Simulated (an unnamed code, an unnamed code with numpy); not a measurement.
# GaN: hot electrons and the phonons, part 2 of 3

Aim: follow the phonons of GaN as the electron temperature rises. The cell was relaxed beforehand at this level; its volume lies 6.2 % under that of the starting entry.

unnamed code; DFT LDA, scalar-relativistic, plane waves, PAW.

So far, highest frequency (cm⁻¹): step 4 (phonons, smearing width 0.05 eV, width 0.05 eV) 658. The relaxed cell has a = 4.181 Å (conventional setting).

**5. Ground state, smearing width 0.2 eV, width 0.2 eV**

Against step 3, at the same geometry, the smearing width changes.

Input file input.yaml:

```yaml
crystal:
  lattice:
    - [0.0, 2.0905020354, 2.0905020354]
    - [2.0905020354, 0.0, 2.0905020354]
    - [2.0905020354, 2.0905020354, 0.0]
  atoms:
    - { symbol: Ga, position: [0.0, 0.0, 0.0] }
    - { symbol: "N", position: [0.5, 0.5, 0.5] }
kpoints:
  mp_grid: { grid: [14, 14, 14] }
hamiltonian:
  xc: lda
scf:
  occupations: { method: fermi_dirac, width: 0.2 }
  n_extra_bands: 8
output:
  forces: true
  stress: true
  eigenvalues: true
  populations: true
```

On the command line:

```
dft run input.yaml --threads 4 --pin off --max-ram 8192MiB --backend cpu --events-out ev --progress --plain --runs-dir out
```

Numbers of over 12 decimals in the logs are rounded to 6 here.

Log:

```text
[...]
Crystal: 2 atoms, lattice volume = 18.272 Å³
Basis set: ecut = 420 eV, 339 PW (Γ)
Bands: 17, of which v1, the nominal top of the filled ones, is band 9 counted from 1 (8 counted from 0)
Symmetry: 48 space group operations
[...]
k-points: 104 of 2744
[...]
k-point 2: bands = [... 5 lower, -0.6454, 10.8624, 12.8952, 12.8952, 17.5346, 24.7359, 26.6711, 26.6711, ... 4 higher]
  k-point 103: bands = [... 5 lower, 2.3600, 7.3958, 8.2939, 8.6554, 18.3036, 23.3604, 23.7802, 24.2538, ... 4 higher]
--- Löwdin populations: 2 sites ---
  site symbol       q [e]
     0     Ga     12.2204
     1      N      5.7358
  spilling = 0.002430 (of n_electrons = 18.000000)
[key lines of the parts left out:]
SCF converged after 6 iterations
Free energy (F): -4081.215111 eV
Fermi energy:    14.104529 eV
P = ⅓ Tr σ = 0.2612 GPa (2.612 kbar)
```

Elapsed: 0.64 s, on 4 threads of Arm Neoverse V2, shared host; peak memory 0.29 GiB; 2 s of CPU time.

Against step 3 (now smearing width 0.2 eV and width 0.2 eV), the free energy moves by -1.0 meV an atom and the pressure goes from 0.00 to 0.26 GPa.

**6. Phonons, smearing width 0.2 eV, width 0.2 eV**

The geometry of step 4 again, with the smearing width changed.

input.yaml, the sections that differ from step 5:

```yaml
output:
  eigenvalues: true
phonons:
  method: dfpt
  qmesh: [2, 2, 2]
  temperatures: { t_max: 1000, t_step: 50 }
  qpath:
    path:
      - [[0.0, 0.0, 0.0], [0.5, 0.0, 0.5], [0.625, 0.25, 0.625]]
      - [[0.375, 0.375, 0.75], [0.0, 0.0, 0.0], [0.5, 0.5, 0.5], [0.5, 0.25, 0.75], [0.5, 0.0, 0.5]]
    npoints: 10
# crystal, kpoints, hamiltonian, scf: as in step 5
```

Log:

```text
[...]
Crystal: 2 atoms, lattice volume = 18.272 Å³
Basis set: ecut = 420 eV, 339 PW (Γ), exchange–correlation on 40×40×40 points (8 copies of the dense FFT grid, shifted against one another)
Bands: 17, of which v1, the nominal top of the filled ones, is band 9 counted from 1 (8 counted from 0)
Symmetry: 48 space group operations
k-points: 104 of 2744
[...]
optical modes at Γ + LO–TO along q̂ = [0.0000, 1.0000, 0.0000]:
      ω (cm⁻¹)  modes    IR ((D/Å)²/amu)
        257.06      2            49.8265
        657.88      1            24.9133
  optical modes at Γ + LO–TO along q̂ = [0.0000, 0.0000, 1.0000]:
      ω (cm⁻¹)  modes    IR ((D/Å)²/amu)
        257.06      2            49.8265
        657.88      1            24.9133
--- Phonons (arbitrary-q DFPT): 3 irreducible q on the 2×2×2 mesh ---
[...]
interpolated dispersion: 63 rows × 6 modes
[...]
[key lines of the parts left out:]
SCF converged after 7 iterations
Free energy (F): -4081.215112 eV
Fermi energy:    14.104523 eV
```

Wall time 27 s (4 threads); peak memory 0.81 GiB; 92 s of CPU time.

Against step 4 (now smearing width 0.2 eV and width 0.2 eV), the free energy moves by -1.0 meV an atom.

**7. Self-consistent run, smearing width 0.5 eV, width 0.5 eV**

The geometry of step 5 again, with the smearing width changed.

input.yaml, the sections that differ from step 6:

```yaml
scf:
  occupations: { method: fermi_dirac, width: 0.5 }
  n_extra_bands: 8
output:
  forces: true
  stress: true
  eigenvalues: true
  populations: true
# crystal, kpoints, hamiltonian: as in step 6
# phonons: removed
```

Wider smearing eases the sum over k-points of a metal but moves the result away from its zero-temperature value.

Log:

```text
[...]
Crystal: 2 atoms, lattice volume = 18.272 Å³
Basis set: ecut = 420 eV, 339 PW (Γ)
Bands: 17, of which v1, the nominal top of the filled ones, is band 9 counted from 1 (8 counted from 0)
Symmetry: 48 space group operations
[...]
k-points: 104 of 2744
[...]
k-point 2: bands = [... 5 lower, -0.6109, 10.8346, 12.8591, 12.8591, 17.5125, 24.7349, 26.6768, 26.6768, ... 4 higher]
  k-point 103: bands = [... 5 lower, 2.3513, 7.3808, 8.2768, 8.6472, 18.2901, 23.3442, 23.7819, 24.2307, ... 4 higher]
--- Löwdin populations: 2 sites ---
  site symbol       q [e]
     0     Ga     12.2344
     1      N      5.7222
  spilling = 0.002409 (of n_electrons = 18.000000)
[key lines of the parts left out:]
SCF converged after 6 iterations
Free energy (F): -4081.256652 eV
Fermi energy:    14.583792 eV
P = ⅓ Tr σ = 2.2952 GPa (22.952 kbar)
```

Run time: 0.65 s. Hardware: 4 threads; peak memory 0.3 GiB; 2 s of CPU time.

Against step 5 (now smearing width 0.5 eV and width 0.5 eV), the free energy moves by -20.8 meV an atom and the pressure goes from 0.26 to 2.30 GPa. At 2.3 GPa the cell is away from the equilibrium volume of this level: left free, it would expand.

**8. Phonons, smearing width 0.5 eV, width 0.5 eV**

Against step 6, at the same geometry, the smearing width changes.

input.yaml, the sections that differ from step 7:

```yaml
output:
  eigenvalues: true
phonons:
  method: dfpt
  qmesh: [2, 2, 2]
  temperatures: { t_max: 1000, t_step: 50 }
  qpath:
    path:
      - [[0.0, 0.0, 0.0], [0.5, 0.0, 0.5], [0.625, 0.25, 0.625]]
      - [[0.375, 0.375, 0.75], [0.0, 0.0, 0.0], [0.5, 0.5, 0.5], [0.5, 0.25, 0.75], [0.5, 0.0, 0.5]]
    npoints: 10
# crystal, kpoints, hamiltonian, scf: as in step 7
```

Log:

```text
[...]
Crystal: 2 atoms, lattice volume = 18.272 Å³
Basis set: ecut = 420 eV, 339 PW (Γ), exchange–correlation on 40×40×40 points (8 copies of the dense FFT grid, shifted against one another)
Bands: 17, of which v1, the nominal top of the filled ones, is band 9 counted from 1 (8 counted from 0)
Symmetry: 48 space group operations
k-points: 104 of 2744
[...]
optical modes at Γ + LO–TO along q̂ = [0.0000, 1.0000, 0.0000]:
      ω (cm⁻¹)  modes    IR ((D/Å)²/amu)
        261.15      2            49.8265
        659.50      1            24.9133
  optical modes at Γ + LO–TO along q̂ = [0.0000, 0.0000, 1.0000]:
      ω (cm⁻¹)  modes    IR ((D/Å)²/amu)
        261.15      2            49.8265
        659.50      1            24.9133
--- Phonons (arbitrary-q DFPT): 3 irreducible q on the 2×2×2 mesh ---
[...]
interpolated dispersion: 63 rows × 6 modes
[...]
[key lines of the parts left out:]
SCF converged after 7 iterations
Free energy (F): -4081.256652 eV
Fermi energy:    14.583799 eV
```

The job ended after 27 s (4 threads; peak memory 0.83 GiB; 93 s of CPU time).

Against step 6 (now smearing width 0.5 eV and width 0.5 eV), the free energy moves by -20.8 meV an atom, the log mean frequency goes from 278 cm⁻¹ to 284 cm⁻¹ and the mean frequency goes from 314 cm⁻¹ to 320 cm⁻¹.

**9. Self-consistent run, smearing width 0.9 eV, width 0.9 eV**

Against step 7, at the same geometry, the smearing width changes.

input.yaml, the sections that differ from step 8:

```yaml
scf:
  occupations: { method: fermi_dirac, width: 0.9 }
  n_extra_bands: 8
output:
  forces: true
  stress: true
  eigenvalues: true
  populations: true
# crystal, kpoints, hamiltonian: as in step 8
# phonons: removed
```

Log:

```text
[...]
Crystal: 2 atoms, lattice volume = 18.272 Å³
Basis set: ecut = 420 eV, 339 PW (Γ)
Bands: 17, of which v1, the nominal top of the filled ones, is band 9 counted from 1 (8 counted from 0)
Symmetry: 48 space group operations
[...]
k-points: 104 of 2744
[...]
k-point 2: bands = [... 5 lower, -0.5411, 10.7786, 12.7863, 12.7863, 17.4684, 24.7325, 26.6879, 26.6879, ... 4 higher]
  k-point 103: bands = [... 5 lower, 2.3354, 7.3500, 8.2417, 8.6299, 18.2633, 23.3114, 23.7851, 24.1847, ... 4 higher]
--- Löwdin populations: 2 sites ---
  site symbol       q [e]
     0     Ga     12.2649
     1      N      5.6915
  spilling = 0.002423 (of n_electrons = 18.000000)
[key lines of the parts left out:]
SCF converged after 6 iterations
Free energy (F): -4081.464797 eV
Fermi energy:    14.954308 eV
P = ⅓ Tr σ = 8.2826 GPa (82.826 kbar)
```

The job ended after 0.66 s (4 threads; peak memory 0.3 GiB).

Against step 7 (now smearing width 0.9 eV and width 0.9 eV), the free energy moves by -104.1 meV an atom and the pressure goes from 2.30 to 8.28 GPa.

**10. Phonons, smearing width 0.9 eV, width 0.9 eV**

Against step 8, at the same geometry, the smearing width changes.

input.yaml, the sections that differ from step 9:

```yaml
output:
  eigenvalues: true
phonons:
  method: dfpt
  qmesh: [2, 2, 2]
  temperatures: { t_max: 1000, t_step: 50 }
  qpath:
    path:
      - [[0.0, 0.0, 0.0], [0.5, 0.0, 0.5], [0.625, 0.25, 0.625]]
      - [[0.375, 0.375, 0.75], [0.0, 0.0, 0.0], [0.5, 0.5, 0.5], [0.5, 0.25, 0.75], [0.5, 0.0, 0.5]]
    npoints: 10
# crystal, kpoints, hamiltonian, scf: as in step 9
```

Log:

```text
[...]
Crystal: 2 atoms, lattice volume = 18.272 Å³
Basis set: ecut = 420 eV, 339 PW (Γ), exchange–correlation on 40×40×40 points (8 copies of the dense FFT grid, shifted against one another)
Bands: 17, of which v1, the nominal top of the filled ones, is band 9 counted from 1 (8 counted from 0)
Symmetry: 48 space group operations
k-points: 104 of 2744
[...]
optical modes at Γ + LO–TO along q̂ = [0.0000, 1.0000, 0.0000]:
      ω (cm⁻¹)  modes    IR ((D/Å)²/amu)
        262.37      2            49.8265
        659.98      1            24.9133
  optical modes at Γ + LO–TO along q̂ = [0.0000, 0.0000, 1.0000]:
      ω (cm⁻¹)  modes    IR ((D/Å)²/amu)
        262.37      2            49.8265
        659.98      1            24.9133
--- Phonons (arbitrary-q DFPT): 3 irreducible q on the 2×2×2 mesh ---
[...]
interpolated dispersion: 63 rows × 6 modes
[...]
[key lines of the parts left out:]
SCF converged after 8 iterations
Free energy (F): -4081.464797 eV
Fermi energy:    14.954331 eV
```

Wall time 29 s (4 threads); peak memory 0.87 GiB; 1.7 min of CPU time.

Against step 8 (now smearing width 0.9 eV and width 0.9 eV), the free energy moves by -104.1 meV an atom, the Debye temperature moment2 goes from 659 K, from the second moment of the spectrum to 646 K, from the second moment of the spectrum and the mean frequency goes from 320 cm⁻¹ to 316 cm⁻¹.

**11. The series**

This step: DFT LDA, scalar-relativistic, plane waves, PAW (unnamed code with numpy post-processing).

At the cell of the ground state; adiabatic phonons, no LO-TO term. Series, by row:

| Fermi-Dirac width x as an electron temperature (eV) | electron temperature (K) | pressure change (GPa) | gap between the band sets (eV) | Fermi level - valence top (eV) | largest force component (eV/Å) | highest Γ mode (cm⁻¹) | lowest optical Γ mode (cm⁻¹) | lowest mode off Γ (cm⁻¹) |
| --- | --- | --- | --- | --- | --- | --- | --- | --- |
| 0.05 | 580 | 0.001 | 0.6011 | 0.3682 | 0 | 256.1 | 256.1 | 155.5 |
| 0.2 | 2321 | 0.266 | 0.6083 | 0.6986 | 0 | 257.1 | 257.1 | 155.5 |
| 0.5 | 5802 | 2.3 | 0.6539 | 1.215 | 0 | 261.1 | 261.1 | 155.5 |
| 0.9 | 10444 | 8.287 | 0.7451 | 1.659 | 0 | 262.4 | 262.4 | 154.5 |

Frequency against Fermi-Dirac width x as an electron temperature:

```
Fermi-Dirac width x as an electron temperature (eV)  highest Γ mode (cm⁻¹)  lowest optical Γ mode (cm⁻¹)  lowest mode off Γ (cm⁻¹)
                                              0.050                    256                           256                       156
                                              0.200                    257                           257                       156
                                              0.500                    261                           261                       156
                                              0.900                    262                           262                       154
```

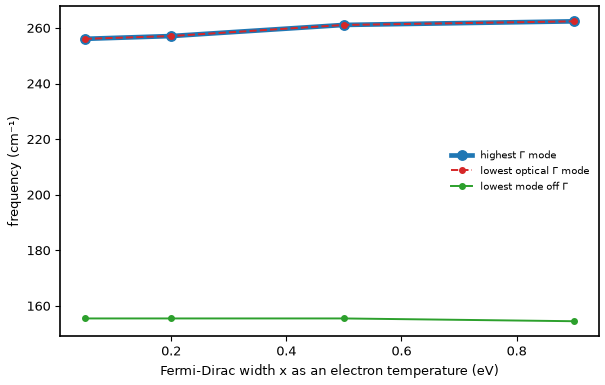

Frequency, plotted against Fermi-Dirac width x as an electron temperature.

(Continued in part 3 of 3.)

[Launcher and loader lines and one remark on files are left out of these logs.]

[Logs are printed without paths, hosts, clocks, repeated set-up lines and the standing remarks that a program may print on its own settings, such as how far it seeks lower states.]

[Hosts, paths, dates, database ids (printed as entryN), source tags and the programs' standing remarks are cut or masked in the printed files.]
